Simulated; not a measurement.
# Where Na_i (void) puts its levels in the gap of CaO (Fm-3m)

Wanted: the transition levels of a interstitial in CaO (Fm-3m), from a cell of 54 host atoms with 1 Na put in.

Method: place-levels on r2SCAN runs: charge-transition levels and formation energies with image-charge correction and potential alignment at the atomic sites; PAW set soft_1.

## Step 1: The structure

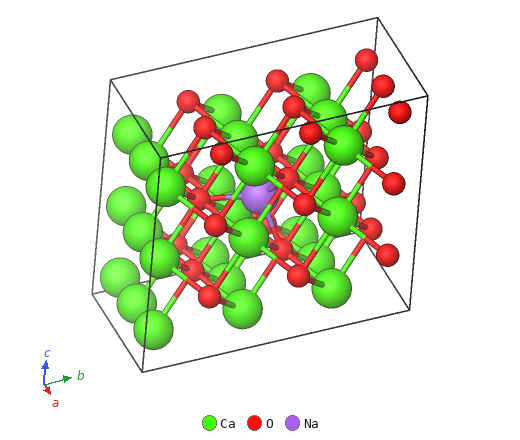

Start, viewed slightly off an axis; calcium green, oxygen red, sodium purple. Bonds to atoms that aren't drawn are left out.

The cell holds 55 atoms: 27 Ca, 27 O and 1 Na. Cell: a = 10.173 Å, b = 10.173 Å, c = 10.173 Å, α = 60.0°, β = 60.0°, γ = 60.0°. It derives from CaO (space group Fm-3m). Nearest the centre at fractional (0.083, 0.750, 0.750): Na55 at 0.00 Å, O54 at 2.08 Å, Ca17 at 2.08 Å, Ca5 at 2.08 Å, O16 at 2.08 Å, O12 at 2.08 Å, Ca13 at 2.08 Å, Ca35 at 2.08 Å.

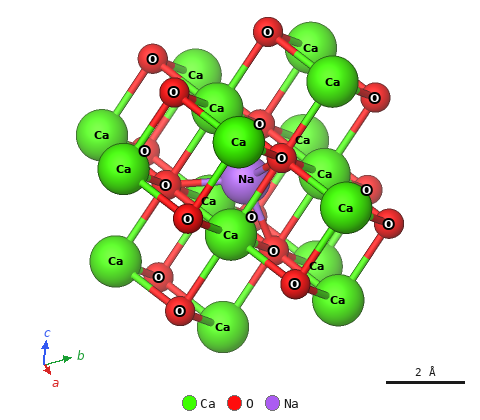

The atoms within 5 Å of the centre.

Screening for the image-charge correction: ε∞ = 3.85, ε0 = 16.67, computed on the host (DFPT, PBEsol, on the r2SCAN cell), and a cell off the functional's own equilibrium shifts the ionic part.

The cell's shortest repeat is 10.2 Å.

## Step 2: Charge states

Levels follow from differences of total energies between charge states, each relaxed by itself.

Random displacements of about 0.05 Å break the site symmetry at the start, so that the relaxation can reach a distorted minimum if there is one. Forces are taken at one point at (¼, ¼, ¼). The cell holds 1 electron fewer than the neutral one, with a uniform background that keeps it neutral on the whole.

The sampling was tested on the host first: at the k-points planned (1x1x1 shifted 0.25 0.25 0.25) its energy lies 0.005 eV an atom from the dense-mesh value, under the bound of 0.02 eV set for this test; that bounds the host's error, not the defect's.

One state's input; the others differ in charge, spin, start and seed, and in occupations where the table says so.

The input, qp1.relax/input.yaml:

```yaml
crystal:
  lattice:
    - [0.0, 7.19307716, 7.19307716]
    - [7.19307716, 0.0, 7.19307716]
    - [7.19307716, 7.19307716, 0.0]
  atoms:
    - { symbol: Ca, position: [0.0, 0.0, 0.0] }
    - { symbol: O, position: [0.16666667, 0.16666667, 0.16666667] }
    - { symbol: Ca, position: [0.0, 0.0, 0.33333333] }
[... 1 atom line left out ...]
    - { symbol: Ca, position: [0.0, 0.0, 0.66666667] }
[... 1 atom line left out ...]
    - { symbol: Ca, position: [0.0, 0.33333333, 0.0] }
[... 2 atom lines left out ...]
    - { symbol: O, position: [0.16666667, 0.5, 0.5] }
[... 1 atom line left out ...]
    - { symbol: O, position: [0.16666667, 0.5, 0.83333333] }
    - { symbol: Ca, position: [0.0, 0.66666667, 0.0] }
[... 2 atom lines left out ...]
    - { symbol: O, position: [0.16666667, 0.83333333, 0.5] }
    - { symbol: Ca, position: [0.0, 0.66666667, 0.66666667] }
    - { symbol: O, position: [0.16666667, 0.83333333, 0.83333333] }
[... 16 atom lines left out ...]
    - { symbol: Ca, position: [0.33333333, 0.66666667, 0.66666667] }
[... 1 atom line left out ...]
    - { symbol: Ca, position: [0.66666667, 0.0, 0.0] }
[... 2 atom lines left out ...]
    - { symbol: O, position: [0.83333333, 0.16666667, 0.5] }
    - { symbol: Ca, position: [0.66666667, 0.0, 0.66666667] }
    - { symbol: O, position: [0.83333333, 0.16666667, 0.83333333] }
[... 1 atom line left out ...]
    - { symbol: O, position: [0.83333333, 0.5, 0.16666667] }
[... 3 atom lines left out ...]
    - { symbol: O, position: [0.83333333, 0.5, 0.83333333] }
    - { symbol: Ca, position: [0.66666667, 0.66666667, 0.0] }
[... 2 atom lines left out ...]
    - { symbol: O, position: [0.83333333, 0.83333333, 0.5] }
[... 1 atom line left out ...]
    - { symbol: O, position: [0.83333333, 0.83333333, 0.83333333] }
    - { symbol: Na, position: [0.083333, 0.75, 0.75] }
  host:
    repeats: [3, 3, 3]
    atoms:
      - { symbol: Ca, position: [0.0, 0.0, 0.0] }
      - { symbol: O, position: [0.5, 0.5, 0.5] }
total_charge: 1
basis:
  ecutwfc: 500
  xc_grid: 2
hamiltonian:
  xc: r2scan
  pseudopotentials: { kind: paw, paw: { folder: soft_1 } }
kpoints:
  mp_grid: { grid: [1, 1, 1], shift: [0.25, 0.25, 0.25] }
scf:
  occupations: { method: fixed }
  max_iter: 60
output:
  forces: true
  charged_corrections:
    epsilon: 3.85
    static_epsilon: 16.67
    defect_position: [0.083333, 0.75, 0.75]
relax:
  f_tol: 0.02
  max_steps: 80
  random_displacement: { amplitude: 0.05, seed: 925 }
checkpoint:
  write: "../qp1.relax.run"
  compress: false
  write_wavefunctions: true
  write_every: 100000
```

Started as:

```
> dft run input.yaml --threads 4 --pin off --max-ram 7536MiB --backend cpu --events-out ev --progress --plain --runs-dir out
```

The relaxed structure is kept and the sampling changed to a 2×2×2 shifted mesh.

The run of this state that the levels use, under r2SCAN:

The input, qp1.point/input.yaml:

```yaml
crystal:
  checkpoint: "../qp1.relax.run"
  host: checkpoint
total_charge: 1
basis:
  ecutwfc: 500
  xc_grid: 2
hamiltonian:
  xc: r2scan
  pseudopotentials: { kind: paw, paw: { folder: soft_1 } }
kpoints:
  mp_grid: { grid: [2, 2, 2], shift: [0.5, 0.5, 0.5] }
scf:
  occupations: { method: fermi_dirac, width: 0.01 }
  max_iter: 60
output:
  forces: true
  eigenvalues: true
  charged_corrections:
    epsilon: 3.85
    static_epsilon: 16.67
    defect_position: [0.083333, 0.75, 0.75]
  eigenstates: { localisation: true }
  populations: true
  band_densities: [{ bands: [v1, v1] }, { bands: [c1, c1] }]
  write_density: true
  write_potential: true
  volumetric_format: npy
  elf: true
checkpoint:
  read: "../qp1.relax.run"
  write: "../qp1.point.run"
  compress: false
  write_wavefunctions: false
  write_every: 100000
```

Relaxations under r2SCAN at one point at (¼, ¼, ¼); times on 4 threads of Arm Neoverse V1, shared host:

| charge | moment (μB) | occupations | outcome | steps | largest displacement against the far atoms (Å) | time |
| --- | --- | --- | --- | --- | --- | --- |
| 0 | 1 | fixed | converged | 10 | 0.29 | 6.3 min |
| +1 | 0 | fixed | converged | 5 | 0.28 | 95 s |

Single points under r2SCAN at a 2×2×2 shifted mesh; times on 4 threads of Arm Neoverse V1, shared host:

| charge | moment (μB) | occupations | outcome | time |
| --- | --- | --- | --- | --- |
| 0 | 1 | fermi-dirac | converged | 4.6 min |
| +1 | 0 | fermi-dirac | converged | 1.7 min |

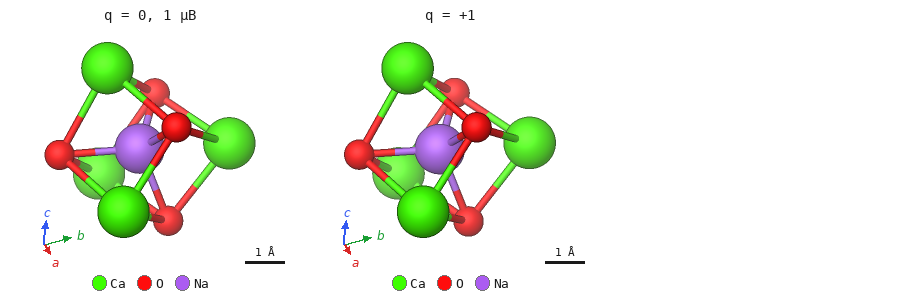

The structures near the centre after relaxation with r2SCAN, by charge.

Distances (Å) from Na55 to the nearest atoms after relaxation with r2SCAN:

| charge | moment (μB) | 1. | 2. | 3. | 4. | 5. | 6. |
| --- | --- | --- | --- | --- | --- | --- | --- |
| 0 | 1 | O 2.10 | O 2.10 | O 2.10 | O 2.11 | Ca 2.35 | Ca 2.35 |
| +1 | 0 | O 2.10 | O 2.10 | O 2.10 | O 2.11 | Ca 2.35 | Ca 2.35 |

## Step 3: Levels against the band edges, r2SCAN

A charged cell interacts with its images and the background, and its potential has another zero than the host's. place-levels removes the first by a point-charge model, screened by the static dielectric constant since the ions have relaxed around the charge, and the second by comparing potentials at atoms far from the defect.

The host is a run of the defect-free crystal in the same cutoffs, grids and k-points, so that basis and sampling errors cancel in part in the differences. The host is run in a cell of 2 atoms on a matching mesh. Its band edges are searched through the zone by a band path, so the gap is smaller than, or equal to, that on the mesh. Chemical potentials are energies per atom of Na (bcc), run with the same functional and cutoff.

The input, levels.point.yaml:

```yaml
host:
  run: host.point.run
states: [q0_M1.point.run, qp1.point.run]
geometry_from:
  q0_M1.point.run: q0_M1.relax.run
  qp1.point.run: qp1.relax.run
chemical_potentials:
  Na:
    energy: -1488.616329
    dataset: <sha256 of the dataset>
epsilon: 3.85
static_epsilon: 16.67
vertical:
  - { from: qp1.point.run, to: qp1.point_neutral.run }
```

Started as:

```
> dft place-levels levels.point.yaml -- --threads 4 --pin off --max-ram 7536MiB
```

Numbers of over 12 decimals in the logs are rounded to 6 here.

Output:

```text
[... repeated set-up lines and file paths are left out, and long positions are rounded to six places ...]
(+1/0) 4.226 eV above the valence edge (+4.292 eV without the band-filling correction), in the conduction band
formation energy of charge +1: +1.171 eV with the Fermi level at the valence edge
formation energy of charge 0: +5.397 eV with the Fermi level at the valence edge
vertical +1 to 0: no energy, since no alignment is typed
  the change from vertical[0].from (qp1.point.run) to vertical[0].to (qp1.point_neutral.run): by its potential at epsilon 3.85 it stands at 0.825 0.490 0.491, with an rms radius of about 6.0 Å (3.5 3.5 3.5 Å across the planes of the cell's vectors); [...]
  edges by r2scan, gap 4.197 eV; the host is sampled to repeats of 20.35 Å
  the defect's cells are sampled to repeats of 20.35 Å, like sampling
  charge +1: -66135.4132 eV with its correction of +0.358 eV, at epsilon 16.67, aligned at sites: +0.2208 eV, mean over 22 atomic sites at or beyond 5.09 Å from the defect at [0.0833, 0.7500, 0.7500], with +0.000000 for the charge's moments and without [...]
  charge 0: +0.000 eV for its dipole among its images, +0.000 omitted
  states[0] (q0_M1.point.run): levels filled in part (TS 0.003 eV): its energy is of no whole electron's
  of states[1] (qp1.point.run): how wide its charge is, is not read beside other atoms or cores, and a band state would take no correction. [...]
  of states[0] (q0_M1.point.run): a band-filling correction moves a carrier to the host's band edge, which changes its energy by -0.065 eV; [...]
  of vertical[0].from (qp1.point.run): it parts from the run at its places by a charge that spreads by about 3.5 Å along one vector (1.4 Å or more is wide), by its potential at epsilon 3.85, taken for that of held ions (one typed too small widens it), where [...]
  vertical[0].to (qp1.point_neutral.run): levels filled in part (TS 0.003 eV): its energy is of no whole electron's
  of vertical[0].to (qp1.point_neutral.run): its moments are held at its close (magnetization.spin_locking), by a field of 0.084 eV a Bohr magneton, and its energy and levels are of the state that this holds: a run that lets them go can end lower; [...]
```

Elapsed: 0.22 s, on 4 threads of Arm Neoverse V1, shared host.

Levels between the charges placed, in eV above the valence top:

|  | gap (eV) | (+1/0) |
| --- | --- | --- |
| r2SCAN | 4.20 | 4.23 |

Corrections by state:

| charge | moment (μB) | image terms and alignment (eV) | band filling (eV) | ε used | over the lowest of its charge, as the program ranks them, band filling apart (eV) |
| --- | --- | --- | --- | --- | --- |
| +1 | 0.0 | 0.358 | - | 16.67 | 0.000 |
| 0 | 1.0 | 0.000 | -0.065 | - | 0.000 |

The charged structures listed were also run neutral, and place-levels reads from each pair, by the potential or the spins, how wide the charge is by which they differ; that can be the carrier of either run.

| charge | rms radius (Å) | spread where it is widest against the cell (Å) | wide from (Å) | reading |
| --- | --- | --- | --- | --- |
| +1 | 6.0 | 3.46 | 1.44 | wide |

The neutral runs of these pairs need not share the spin of the lowest neutral state, and very wide values only mean spread over the cell.

From the program's caveats on the states, each cut to its opening words:

- charge +1: how wide its charge is, is not read beside other atoms or cores, and a band state would take no correction
- charge 0 (1 μB): a band-filling correction moves a carrier to the host's band edge, which changes its energy by -0.065 eV
- charge 0 (1 μB): its moments are held at its close (magnetization.spin_locking), by a field of 0.082 eV a Bohr magneton, and its energy and levels are of the state that this [...]
- charge 0 (1 μB): flagged: stability check not made

Chemical potentials of the elements' reference phases, run alike. Formation energy by charge state (elemental references; gap 4.20 eV):

| charge | at valence top (eV) | at conduction bottom (eV) | correction included (eV) |
| --- | --- | --- | --- |
| +1 | 1.17 | 5.37 | 0.36 |
| 0 | 5.40 | 5.40 | -0.07 |

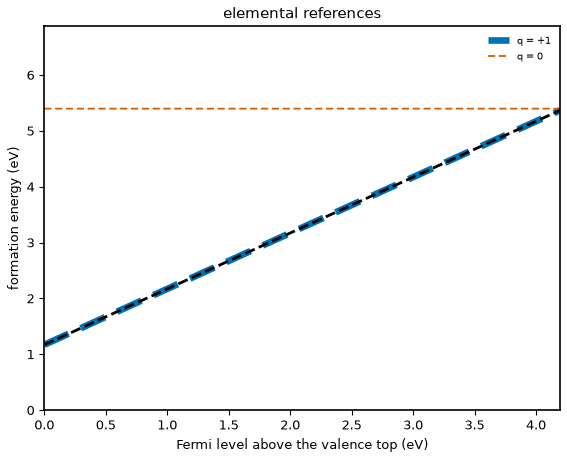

Formation energy against Fermi level; the thick line follows the lowest charge state.

The charge transition levels (eV, zero at the valence-band top of the host):

|  | conduction bottom | valence top |
| --- | --- | --- |
| Na_i (void) | 4.20 | 0.00 |

|  | level | energy (eV) |
| --- | --- | --- |
| Na_i (void) | (+1/0) | 4.23 |

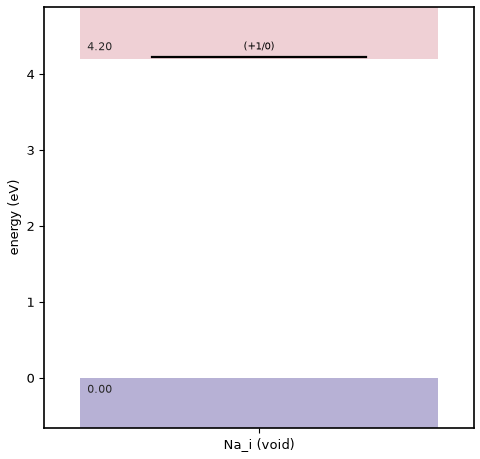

Charge transition levels. Shaded: valence and conduction bands.

## Step 4: Effect of the sampling

The relaxations' own energies give the levels at their sampling, for comparison.

The input, levels.relax_mesh.yaml:

```yaml
host:
  run: host.relax.run
states: [q0_M1.relax.run, qp1.relax.run]
chemical_potentials:
  Na:
    energy: -1488.616329
    dataset: <sha256 of the dataset>
```

Started as:

```
> dft place-levels levels.relax_mesh.yaml -- --threads 4 --pin off --max-ram 7536MiB
```

Output:

```text
[...]
formation energy of charge +1: +1.165 eV with the Fermi level at the valence edge
formation energy of charge 0: +5.387 eV with the Fermi level at the valence edge
  edges by r2scan, gap 4.183 eV; the host is sampled to repeats of 10.17 Å
[... the lines on each state left out ...]
```

The job ended after 0.09 s (4 threads).

Levels between neighbouring charges, in eV above the valence top:

|  | gap (eV) | (+1/0) |
| --- | --- | --- |
| one point at (¼, ¼, ¼) | 4.18 | 4.22 |
| a 2×2×2 shifted mesh | 4.20 | 4.23 |

Going from one point at (¼, ¼, ¼) to a 2×2×2 shifted mesh moves formation energies against the elements by up to 0.01 eV; band-filling terms, which differ between samplings, are in these energies.

## Step 5: What came out

```yaml
gap_of_the_host: 4.20 eV (r2SCAN)
level_plus_1_over_0: 4.23 eV above the valence top, past the conduction bottom (4.29 eV above the valence top without the band-filling term)
lowest_of_the_charges_placed_just_above_the_valence_top_0p02_ev: +1
lowest_of_the_charges_placed_just_below_the_conduction_bottom_0p02_ev: +1
lowest_formation_energy_at_mid_gap_of_the_charges_run_elemental_references: 3.27 eV
```

**Reading.** Of the charges placed (0 and +1), +1 is the lowest from 0.02 eV above the valence top to 0.02 eV below the conduction bottom, a gap of 4.20 eV. Charges above +1 and below 0 were not placed, so these runs say nothing of levels that involve them. States placed: +1 at 0 μB; 0 at 1 μB. Other spin states or structures, where not listed, weren't placed. The program finds carriers beyond a band edge of the host and adds a band-filling term at charge 0 (-0.07 eV); steps to such a charge show no bound level, and a defect level inside a band would be read the same way. Na is taken at its element; compounds, which aren't counted here, bound the chemical potentials and would shift these formation energies. Going from one point at (¼, ¼, ¼) to a 2×2×2 shifted mesh moves formation energies against the elements by up to 0.01 eV; band-filling terms, which differ between samplings, are in these energies. What this leaves open: r2SCAN makes the gap too small and tends to spread out bound carriers; where a gas molecule sets a chemical potential or the host's formation energy, its binding is uncorrected.

[Logs are printed without paths, hosts, clocks, repeated set-up lines and the standing remarks that a program may print on its own settings, such as how far it seeks lower states.]

[Hosts, paths, dates, database ids (printed as entryN), source tags and the programs' standing remarks are cut or masked in the printed files.]

[Where a table of states has a column of steps, it counts the stored structures, which are thinned; the runs took as many ionic steps or more.]

[A defect's name tells the site on which it was built; relaxed atoms can leave that site.]

[For some hosts the program warned that the k-mesh of the response run may be too coarse for force constants and the static dielectric constant; such warnings are not shown here.]
